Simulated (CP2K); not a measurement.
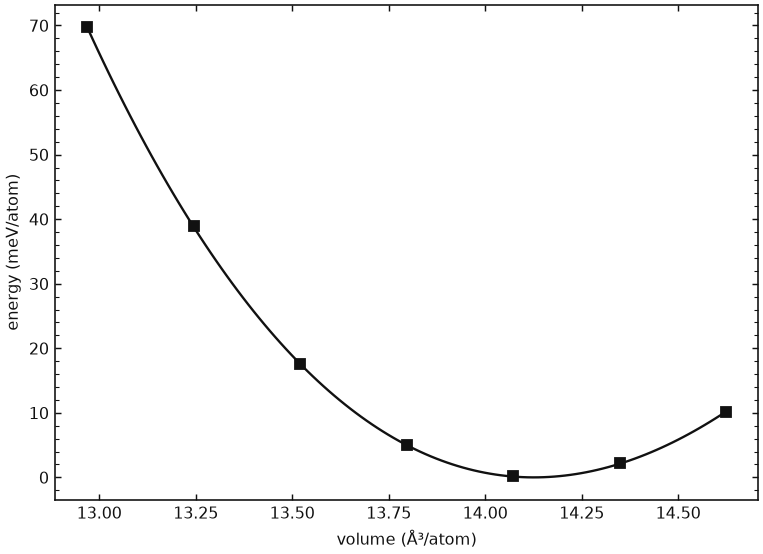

The figure shows the energy against volume for FePt, space group P4/mmm (No. 123).

Structure:
```cif
data_structure
_symmetry_space_group_name_H-M 'P 1'
_symmetry_Int_Tables_number 1
_cell_length_a 2.7235
_cell_length_b 2.7235
_cell_length_c 3.7200
_cell_angle_alpha 90.000
_cell_angle_beta 90.000
_cell_angle_gamma 90.000
_cell_volume 27.59
loop_
_atom_site_label
_atom_site_type_symbol
_atom_site_fract_x
_atom_site_fract_y
_atom_site_fract_z
_atom_site_occupancy
Pt1 Pt 0.50000 0.50000 0.50000 1
Fe1 Fe 0.00000 0.00000 0.00000 1
```

Computed with CP2K 2026.2: DFT in Gaussian orbitals with a plane-wave density, collinear spins; energies at scaled volumes of the given cell, shape and fractions fixed, counted from the fit's minimum, third-order Birch-Murnaghan fit. Level: PBE, collinear spin.

k mesh 10×10×7; occupations Fermi–Dirac; smearing width 0.05 eV; potentials GTH PBE with UZH TZVP basis (short range sets on d metals); density cutoff 6803 eV; program settings ngrids 5, basis sets Pt TZVP-MOLOPT-SR-GTH-q18, basis sets Fe TZVP-MOLOPT-PBE-GTH-q16, cutoff ry 500 Ry, rel cutoff ry 60 Ry.

This calculation gives: equilibrium volume 14.13 Å³/atom and bulk modulus 199 GPa.

Now the level changes from PBE to PBEsol. Predict the effect.

The equilibrium volume falls from 14.13 to 13.53 Å³/atom (−4.2 %) and the bulk modulus rises from 199 to 226 GPa (+14 %).

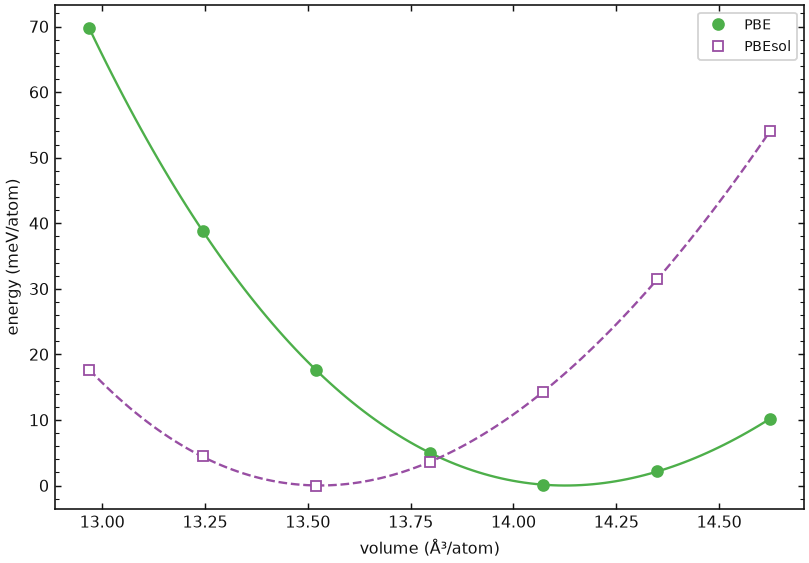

The two results together.

For both, limits of the calculation: spin-orbit coupling left out, heavy elements; shape and atomic fractions are frozen while scaling, which makes layered, chain and framework solids too stiff.

V0 and the bulk modulus come from third-order Birch–Murnaghan fits.

Wall time of the runs with 2 atoms in the input: PBE equation of state, 21 min on 2 threads of AMD EPYC 9R45 (Zen 5); PBEsol equation of state, 35 min on one thread of Intel Xeon Platinum 8488C (Sapphire Rapids). The times give a sense of scale, and aren't a controlled comparison. The hosts were shared with other jobs, which can slow a run.
